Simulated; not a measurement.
Single-point calculation, with input and output: Fe$_{3}$Co

Fe$_{3}$Co (P4/mmm, 4 atoms in the cell), computed with DFT r2SCAN, scalar-relativistic, plane waves, PAW, spin-polarised.

The structure derives from a Materials Project entry. Figures and captions count atoms from 1; the log counts them from 0 in places.

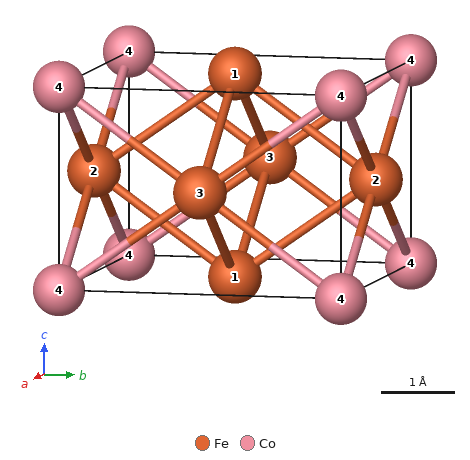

Figure 1. The structure (ball-and-stick view of the cell of the calculation, seen slightly off an axis; atoms are numbered from 1 in the order of the input). Near neighbours in the crystal (not all of them lie inside the picture): Fe has 8 Fe at 2.46 Å; Fe has 4 Co at 2.46 Å and 4 Fe at 2.46 Å; Co has 8 Fe at 2.46 Å.

## The input
```yaml
crystal:
  lattice:
    - [4.0218191277, 0.0, 0.0]
    - [0.0, 4.0218191277, 0.0]
    - [0.0, 0.0, 2.8356175477]
  atoms:
    - { symbol: Fe, position: [0.5, 0.5, 0.0], spin: 2.96 }
    - { symbol: Fe, position: [0.5, 0.0, 0.5], spin: 3.16 }
    - { symbol: Fe, position: [0.0, 0.5, 0.5], spin: 3.16 }
    - { symbol: Co, position: [0.0, 0.0, 0.0], spin: 2.11 }
basis:
  ecutwfc: 500
kpoints:
  mp_grid: { grid: [8, 8, 12] }
hamiltonian:
  xc: r2scan
scf:
  occupations: { method: gaussian, width: 0.15 }
output:
  forces: true
  stress: true
  eigenvalues: true
  populations: true
magnetization:
  spin_polarized: true
```

Machine: 2 threads of Intel Xeon @ 2.50GHz (Skylake/Cascade Lake), 189 GiB of memory available, shared host.

Launch command:
```bash
dft run input.yaml --threads 2 --pin off --max-ram 5120MiB --backend cpu --events-out ev --progress --plain --runs-dir out
```

## Output
```
Engine: dft, x86_64-unknown-linux-gnu
Pseudopotentials: kind: paw
Pseudopotential: Fe, paw, valence charge 16, recommended cutoff 500 eV (meta_gga), Fe.paw
Pseudopotential: Co, paw, valence charge 17, recommended cutoff 500 eV (meta_gga), Co.paw
Functional definition: r2SCAN
  parameter k0 = 0.174
  parameter k1 = 0.065
  parameter a1 = 4.9479
  exchange = r2scan_x(k0 = k0, k1 = k1, a1 = a1)
  correlation = r2scan_c
Crystal: 4 atoms, lattice volume = 45.866 Å³
Basis set: ecut = 500 eV, 1163 PW (Γ), exchange–correlation on 120×120×96 points (64 copies of the dense FFT grid, shifted against one another)
Bands: 46, of which v1, the nominal top of the filled ones, is band 33 counted from 1 (32 counted from 0)
Symmetry: 16 space group operations
Space group: P4/mmm (ITA 123), of the structure as read, at distance tolerance 3.6e-5 Å
Magnetic group: BNS 123.339 (UNI 999), of the structure as read, at distance tolerance 3.6e-5 Å
k-points: 105 of 768
Non-local potential: Fe, projectors of the file, l = 0: 3, l = 1: 2, l = 2: 3, l = 3: 1
Non-local potential: Co, projectors of the file, l = 0: 3, l = 1: 2, l = 2: 3, l = 3: 1
PAW form: soft (Blöchl's): semilocal exchange-correlation on the pseudo side does not see the compensation charge
PAW frozen core: Fe, regenerated for the run's functional (the file was generated under x = pbe(κ = 0.804, μ = 0.2195149727645171), c = pbe(β = 0.06672455060314922))
PAW frozen core: Co, regenerated for the run's functional (the file was generated under x = pbe(κ = 0.804, μ = 0.2195149727645171), c = pbe(β = 0.06672455060314922))
PAW one-centre angular grid: Fe, 590 points (default); XC on 160 Gauss nodes
PAW one-centre angular grid: Co, 590 points (default); XC on 160 Gauss nodes
Initial density: superposition of atomic densities (chi_scale 0.1, normalization cell)
Starting moments: Σ|m| = 11.39 μB on 4 of 4 sites
Initial wavefunctions: pseudopotential atomic-orbital guess
Functional: x = r2scan, c = r2scan; τ floored in thin density (d = 2e-4 eV/Å³)
SCF iter   1: F=—  HF=-18588.051876 eV  |F-HF|=—  |Δ(HF+E_count)|=         —  Δρ=8.53e-2 (↑2.94e-2 ↓8.53e-2)  dr2=3.54e0  dr2_τ=2.58e-2  dr2_m=4.73e-1  M=10.411 μB ∫|m|=10.782 μB  β_m=1.00  ethr=3.10e-3  ⟨swp⟩=5.5  Hψ=31764  notcnv=0  defer=69
Mixer restart at iter 1: flushing history
preconditioner: auto → Kerker (q_TF=auto, 2.892 Å⁻¹)  [metal: Δε(μ)=0.007 eV  Ē_g=9.388 eV  σ=0.150 eV  W_gap=0.02  n_scr=18 (ndim 8)  ℏωp=31.5 eV  f_vac=0.000  D(μ)=2.84/eV (n_scr^D=30)]
spin=Collinear: Kerker preconditioning applied to the charge; magnetization (m = ρ↑ − ρ↓) channel mixes plain (no charge-response kernel on spin).
SCF iter   2: F=—  HF=-18587.776689 eV  |F-HF|=—  |Δ(HF+E_count)|=   2.75e-1  Δρ=3.03e-2 (↑1.02e-2 ↓3.03e-2)  dr2=4.63e-1  dr2_τ=1.96e-2  dr2_m=6.55e-2  M=10.170 μB ∫|m|=11.041 μB  β_m=1.00  ethr=3.10e-3  ⟨swp⟩=2.5  Hψ=17005  notcnv=0  defer=765  κ⁻¹=1.0e0(r=1)
SCF iter   3: F=—  HF=-18588.584277 eV  |F-HF|=—  |Δ(HF+E_count)|=   8.08e-1  Δρ=1.04e-2 (↑8.71e-3 ↓1.04e-2)  dr2=5.55e-2  dr2_τ=1.91e-3  dr2_m=1.37e-3  M=10.017 μB ∫|m|=11.156 μB  β_m=1.00  ethr=7.12e-4  ⟨swp⟩=2.0  Hψ=14548  notcnv=0  defer=767  κ⁻¹=3.7e-2(r=2)
SCF iter   4: F=—  HF=-18589.127763 eV  |F-HF|=—  |Δ(HF+E_count)|=         —  Δρ=9.41e-3 (↑6.48e-3 ↓9.41e-3)  dr2=3.78e-2  dr2_τ=9.45e-4  dr2_m=2.13e-3  M=9.940 μB ∫|m|=11.105 μB  β_m=1.00  ethr=8.54e-5  ⟨swp⟩=2.5  Hψ=17630  notcnv=0  defer=767
Mixer restart at iter 4: flushing history
SCF iter   5: F=—  HF=-18589.387440 eV  |F-HF|=—  |Δ(HF+E_count)|=   2.60e-1  Δρ=7.90e-3 (↑5.79e-3 ↓7.90e-3)  dr2=3.32e-2  dr2_τ=7.84e-4  dr2_m=9.05e-4  M=9.895 μB ∫|m|=11.086 μB  β_m=1.00  ethr=5.81e-5  ⟨swp⟩=2.0  Hψ=16360  notcnv=0  defer=764  κ⁻¹=1.0e0(r=1)
SCF iter   6: F=—  HF=-18589.588287 eV  |F-HF|=—  |Δ(HF+E_count)|=   2.01e-1  Δρ=6.34e-3 (↑4.93e-3 ↓6.34e-3)  dr2=2.84e-2  dr2_τ=5.28e-4  dr2_m=3.54e-4  M=9.847 μB ∫|m|=11.068 μB  β_m=1.00  ethr=5.11e-5  ⟨swp⟩=2.0  Hψ=15269  notcnv=0  defer=768  κ⁻¹=3.5e-2(r=2)
SCF iter   7: F=—  HF=-18589.742820 eV  |F-HF|=—  |Δ(HF+E_count)|=   1.55e-1  Δρ=1.78e-3 (↑1.78e-3 ↓1.33e-3)  dr2=1.45e-3  dr2_τ=7.76e-5  dr2_m=8.68e-5  M=9.773 μB ∫|m|=11.033 μB  β_m=1.00  ethr=4.37e-5  ⟨swp⟩=2.0  Hψ=18655  notcnv=0  defer=768  κ⁻¹=1.2e-3(r=3)
SCF iter   8: F=—  HF=-18589.740236 eV  |F-HF|=—  |Δ(HF+E_count)|=   2.58e-3  Δρ=1.16e-3 (↑1.05e-3 ↓1.16e-3)  dr2=8.20e-4  dr2_τ=2.37e-5  dr2_m=2.91e-5  M=9.780 μB ∫|m|=11.032 μB  β_m=1.00  ethr=2.23e-6  ⟨swp⟩=2.0  Hψ=17542  notcnv=0  defer=768  κ⁻¹=1.2e-3(r=4)
SCF iter   9: F=—  HF=-18589.743363 eV  |F-HF|=—  |Δ(HF+E_count)|=   3.13e-3  Δρ=6.38e-4 (↑5.50e-4 ↓6.38e-4)  dr2=3.39e-4  dr2_τ=3.63e-6  dr2_m=3.68e-6  M=9.776 μB ∫|m|=11.027 μB  β_m=1.00  ethr=1.26e-6  ⟨swp⟩=2.0  Hψ=16472  notcnv=0  defer=768  κ⁻¹=8.3e-4(r=5)
SCF iter  10: F=—  HF=-18589.745290 eV  |F-HF|=—  |Δ(HF+E_count)|=   1.93e-3  Δρ=2.87e-4 (↑2.60e-4 ↓2.87e-4)  dr2=1.75e-4  dr2_τ=6.98e-7  dr2_m=3.26e-7  M=9.770 μB ∫|m|=11.026 μB  β_m=1.00  ethr=5.22e-7  ⟨swp⟩=2.0  Hψ=16422  notcnv=0  defer=768  κ⁻¹=3.3e-4(r=6)
SCF iter  11: F=—  HF=-18589.745305 eV  |F-HF|=—  |Δ(HF+E_count)|=   1.42e-5  Δρ=3.52e-4 (↑2.01e-4 ↓3.52e-4)  dr2=5.36e-5  dr2_τ=1.26e-6  dr2_m=5.13e-6  M=9.769 μB ∫|m|=11.025 μB  β_m=1.00  ethr=2.70e-7  ⟨swp⟩=2.1  Hψ=13887  notcnv=0  defer=768  κ⁻¹=3.2e-4(r=7)
SCF iter  12: F=—  HF=-18589.745370 eV  |F-HF|=—  |Δ(HF+E_count)|=   6.52e-5  Δρ=1.45e-4 (↑1.20e-4 ↓1.45e-4)  dr2=1.35e-5  dr2_τ=5.19e-7  dr2_m=5.57e-7  M=9.768 μB ∫|m|=11.024 μB  β_m=1.00  ethr=8.25e-8  ⟨swp⟩=2.0  Hψ=16549  notcnv=0  defer=768  κ⁻¹=8.6e-5(r=8)
SCF iter  13: F=—  HF=-18589.745388 eV  |F-HF|=—  |Δ(HF+E_count)|=   1.78e-5  Δρ=1.53e-4 (↑7.12e-5 ↓1.53e-4)  dr2=1.21e-5  dr2_τ=1.25e-7  dr2_m=1.43e-6  M=9.768 μB ∫|m|=11.024 μB  β_m=1.00  ethr=2.08e-8  ⟨swp⟩=2.0  Hψ=16392  notcnv=0  defer=768  κ⁻¹=3.6e-5(r=8)
SCF iter  14: F=—  HF=-18589.745393 eV  |F-HF|=—  |Δ(HF+E_count)|=   5.45e-6  Δρ=4.91e-5 (↑2.86e-5 ↓4.91e-5)  dr2=1.84e-6  dr2_τ=1.81e-8  dr2_m=1.04e-7  M=9.768 μB ∫|m|=11.024 μB  β_m=1.00  ethr=1.86e-8  ⟨swp⟩=2.2  Hψ=16300  notcnv=0  defer=768  κ⁻¹=1.1e-5(r=8)
SCF iter  15: F=—  HF=-18589.745393 eV  |F-HF|=—  |Δ(HF+E_count)|=   7.92e-8  Δρ=1.86e-5 (↑1.72e-5 ↓1.86e-5)  dr2=1.89e-7  dr2_τ=5.89e-9  dr2_m=5.02e-9  M=9.768 μB ∫|m|=11.024 μB  β_m=1.00  ethr=2.83e-9  ⟨swp⟩=2.0  Hψ=12660  notcnv=0  defer=768  κ⁻¹=1.5e-4(r=8)
SCF iter  16: F=—  HF=-18589.745393 eV  |F-HF|=—  |Δ(HF+E_count)|=   2.70e-7  Δρ=1.19e-5 (↑1.10e-5 ↓1.19e-5)  dr2=6.61e-8  dr2_τ=2.82e-9  dr2_m=2.17e-9  M=9.768 μB ∫|m|=11.024 μB  β_m=1.00  ethr=2.92e-10  ⟨swp⟩=2.0  Hψ=16095  notcnv=0  defer=768  κ⁻¹=5.9e-5(r=8)
SCF iter  17: F=—  HF=-18589.745394 eV  |F-HF|=—  |Δ(HF+E_count)|=   4.57e-7  Δρ=5.23e-6 (↑5.23e-6 ↓4.25e-6)  dr2=1.57e-8  dr2_τ=2.62e-10  dr2_m=1.62e-9  M=9.768 μB ∫|m|=11.024 μB  β_m=1.00  ethr=1.02e-10  ⟨swp⟩=2.1  Hψ=16580  notcnv=0  defer=768  κ⁻¹=5.4e-5(r=8)
SCF iter  18: F=-18589.745394 eV  HF=-18589.745394 eV  |F-HF|=9.94e-9  |Δ(HF+E_count)|=   1.52e-8  Δρ=5.12e-6 (↑2.16e-6 ↓5.12e-6)  dr2=1.41e-8  dr2_τ=1.26e-10  dr2_m=2.50e-9  M=9.768 μB ∫|m|=11.024 μB  ethr=2.42e-11  ⟨swp⟩=7.8  Hψ=44353  notcnv=0
SCF 1 converged in 18 iterations: F = -18589.745394 eV  dr2 = 1.41e-8
  greatest PAW one-centre occupation: 1.005 electrons in one spin orbital (limit 2), on the Fe atom at site 2 (counted from 0), in its partial waves of l = 1
```

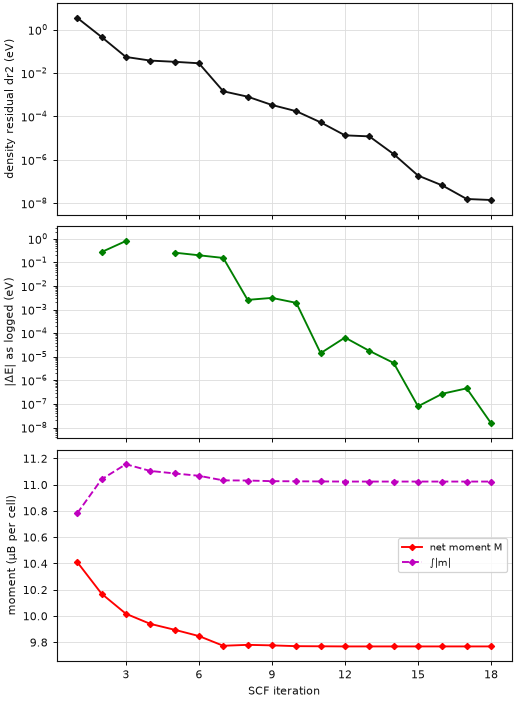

Figure 2. Convergence of the self-consistent field: density residual dr2, size of the energy change and magnetic moment against the SCF iteration. The residual falls at every step. The net moment goes from 10.4 to 9.8 μB per cell.

```
this state was not tested for a lower state beside it, because the mixer in use, unlike msr1, does not test its closes by its own steps (another_mixer; see scf.mixing.algorithm and scf.lower_state_search)
SCF converged after 18 iterations
Magnetization: 9.7683 μB (37.3841 up, 27.6159 down)
Absolute magnetization: 11.0283 μB (∫|ρ↑−ρ↓|, with the PAW one-centre terms)
Spin contamination: 0.4351 ħ² per cell (⟨S²⟩ above its minimum at these occupations)
Per-site moments (μB) at R_I (Å): [(2.6862870206124274, 1.0149460856665689), (2.8710273668614272, 1.0149460856665689), (2.871027366861427, 1.0149460856665689), (1.9182614696835583, 1.0149460856665689)]
Free energy (F): -18589.745394 eV
Harris-Foulkes:  -18589.745394 eV  (|F-HF|=9.94e-9)
Internal energy: -18589.731971 eV  (E = F + TS)
E sigma→0 (E₀):  -18589.738682 eV
Entropy (-TS):   -0.013423 eV (-3.356 meV/atom)
Fermi energy:    18.209477 eV
--- Per-component energies (eV) ---
  E_band       = -997.869017
  E_kinetic    = 1500.140604
  E_local      = -9154.513666  (includes V_loc(G=0)·N_el)
  E_nonlocal   = 1125.258362
  E_hartree    = 3843.037167
  E_xc         = -496.676854
  E_vxc        = -733.324548  (∫ρ·V_xc dr)
  E_paw        = -5661.490891  (= ΣΔE_a)
  E_vpaw       = -1472.508012  (= ΣTr[D̂ρ^β])
  E_aug_tail   = 0.000824  (compensation charges beyond the density's cutoff)
  E_vtau       = 51.005153  (kinetic-family band-sum trace: ∫τ·v_τ [+ j·A + Jᵃ·Aᵃ] dr)
  E_ewald      = -9744.323886
  E_core_change = -1.163631  (= ΣΔE_core)
  E_smearing   = -0.013423  (= −TS)
  E_closure    = -0.000000  (closes the sum)
  Σ components = -18589.745394   (vs F -18589.745394, Δ=0.00e0)
--- Forces (eV/Å), atoms counted from 1 ---
  atom   1  Fe     0.00000000    -0.00000000     0.00000000
  atom   2  Fe     0.00000000    -0.00000000     0.00000000
  atom   3  Fe     0.00000000     0.00000000     0.00000000
  atom   4  Co     0.00000000     0.00000000     0.00000000
  max |Σ_I F_I| component: 1.84e-28 eV/Å
--- Stress (GPa, compression-positive) ---
       -0.173967       0.000000       0.000000
        0.000000      -0.173967       0.000000
        0.000000       0.000000       0.016360
  P = ⅓ Tr σ = -0.1105 GPa (-1.105 kbar)
--- Band table (eV; the first three rows and the last of 210) ---
  k-point 0 ↑: bands = ["-82.0539", "-74.2276", "-74.2140", "-73.7133", "-43.8540", "-43.8540", "-43.8388", "-39.0119", "-39.0119", "-38.8909", "-38.8632", "-38.8628", "-38.8628", "-38.3571", "-38.3539", "-38.3539", "9.2694", "12.4708", "12.5686", "12.6163", "12.6273", "13.9704", "13.9704", "14.9514", "14.9874", "14.9874", "15.8420", "15.8873", "16.1700", "16.2019", "16.3260", "16.4244", "17.1775", "17.1775", "17.3015", "17.6748", "17.6748", "18.4806", "18.4806", "24.8927", "25.0170", "28.0088", "28.0088", "28.1143", "33.6577", "33.7239"]
  k-point 1 ↑: bands = ["-82.0537", "-74.2270", "-74.2137", "-73.7132", "-43.8536", "-43.8536", "-43.8413", "-39.0114", "-39.0114", "-38.8939", "-38.8673", "-38.8591", "-38.8591", "-38.3626", "-38.3575", "-38.3575", "9.4174", "12.5522", "12.6262", "12.6904", "12.7262", "13.9595", "13.9595", "14.9867", "14.9867", "14.9891", "15.8495", "15.8587", "16.1796", "16.2042", "16.3462", "16.4058", "16.8442", "16.8442", "17.2607", "17.2728", "17.2728", "19.2407", "19.2407", "24.9220", "25.0450", "27.0393", "28.2758", "28.2758", "33.7041", "34.4893"]
  k-point 2 ↑: bands = ["-82.0532", "-74.2254", "-74.2128", "-73.7130", "-43.8523", "-43.8523", "-43.8482", "-39.0102", "-39.0102", "-38.9021", "-38.8784", "-38.8485", "-38.8485", "-38.3777", "-38.3677", "-38.3677", "9.8517", "12.7643", "12.7966", "12.9118", "13.0052", "13.9337", "13.9337", "14.9907", "14.9907", "15.0999", "15.7227", "15.9053", "16.1078", "16.1078", "16.2048", "16.2105", "16.3664", "16.4050", "16.9225", "16.9225", "17.1416", "20.4394", "20.4394", "24.9236", "25.0257", "25.1410", "29.0362", "29.0362", "33.8472", "34.0640"]
  k-point 104 ↓: bands = ["-78.8488", "-69.7866", "-69.7866", "-69.5592", "-40.7452", "-40.7065", "-40.7065", "-34.7142", "-34.6449", "-34.6449", "-34.5623", "-34.4837", "-34.4680", "-34.2211", "-34.2211", "-34.1775", "14.1984", "14.2021", "14.2021", "14.3484", "16.2094", "16.5519", "16.5519", "16.8379", "17.7779", "17.9289", "17.9289", "18.0875", "19.7548", "19.8879", "20.1385", "20.1385", "20.7364", "20.8346", "20.9805", "20.9805", "21.1018", "21.2310", "21.2310", "21.5111", "26.8194", "27.1275", "27.1275", "27.3766", "36.5946", "36.6811"]
--- Löwdin populations: 4 sites ---
  site symbol       q [e]    m [muB]
     0     Fe     15.7921     2.7082
     1     Fe     15.7173     2.8806
     2     Fe     15.7173     2.8806
     3     Co     16.7303     1.8697
  spilling = 0.016048 (of n_electrons = 65.000000)
```

## File populations.tsv
```
# site	symbol	l	j	q_up	q_dn
# orbitals = lowdin
# n_electrons = 65.000000
# spilling = 0.016048
0	Fe	0_3S	-	0.992834	0.993199
0	Fe	0_4S	-	0.442033	0.510676
0	Fe	1_3P	-	2.998435	2.997900
0	Fe	2_3D	-	4.816838	2.040158
1	Fe	0_3S	-	0.993011	0.993591
1	Fe	0_4S	-	0.448309	0.512716
1	Fe	1_3P	-	2.998513	2.998303
1	Fe	2_3D	-	4.859091	1.913720
2	Fe	0_3S	-	0.993011	0.993591
2	Fe	0_4S	-	0.448309	0.512716
2	Fe	1_3P	-	2.998513	2.998303
2	Fe	2_3D	-	4.859091	1.913720
3	Co	0_3S	-	0.993426	0.993597
3	Co	0_4S	-	0.442592	0.524154
3	Co	1_3P	-	2.998780	2.998300
3	Co	2_3D	-	4.865185	2.914241
```

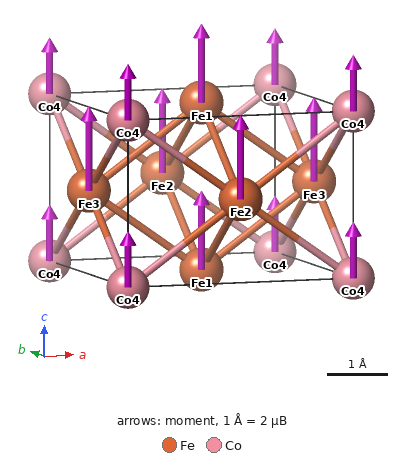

Figure 3. Magnetic moments of the sites as pink arrows (ball-and-stick view of the cell of the calculation, seen slightly off an axis; atoms are numbered from 1 in the order of the input); small moments hardly show. The run is collinear, so the axis drawn is arbitrary. Site moments: Fe2, Fe3 (2.87 μB); Fe1 (2.69 μB); Co4 (1.92 μB). They are counted near the atoms and needn't add up to the moment of the cell.

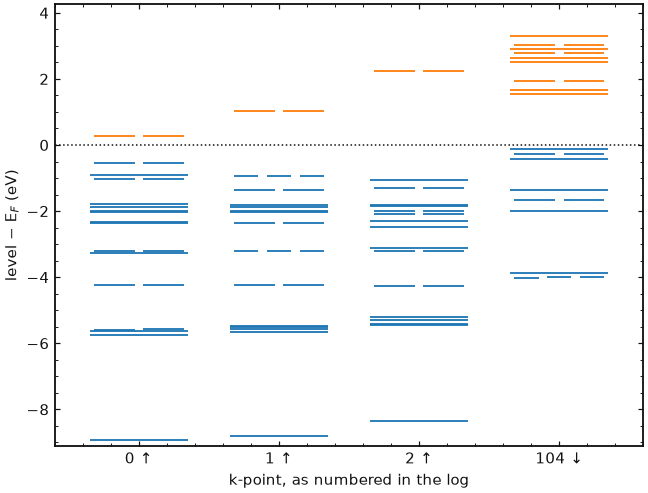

Figure 4. Kohn–Sham levels near the Fermi level (dotted) at the few k-points that the log prints; levels within 0.02 eV of each other stand side by side. The system is metallic on the full mesh.

## Key numbers

| quantity | value |
| --- | --- |
| outcome | converged |
| space group (tolerance 0.01 Å) | P4/mmm (123) |
| electrons treated | 65 |
| free energy | −18589.7454 eV |
| Fermi energy | 18.209 eV |
| gap on the k-point mesh | none (metallic) |
| net moment of the cell | 9.77 μB |
| integrated absolute moment | 11.03 μB |
| pressure | −0.11 GPa |
| largest force (length of the vector) | under 0.001 eV/Å |
| wall time | 2.3 min (CPU time 3.9 min) |
| peak memory | 0.84 GiB |

## Notes

The electronic state found may not be the lowest one. Warnings of the run: the state was not tested for a lower one.
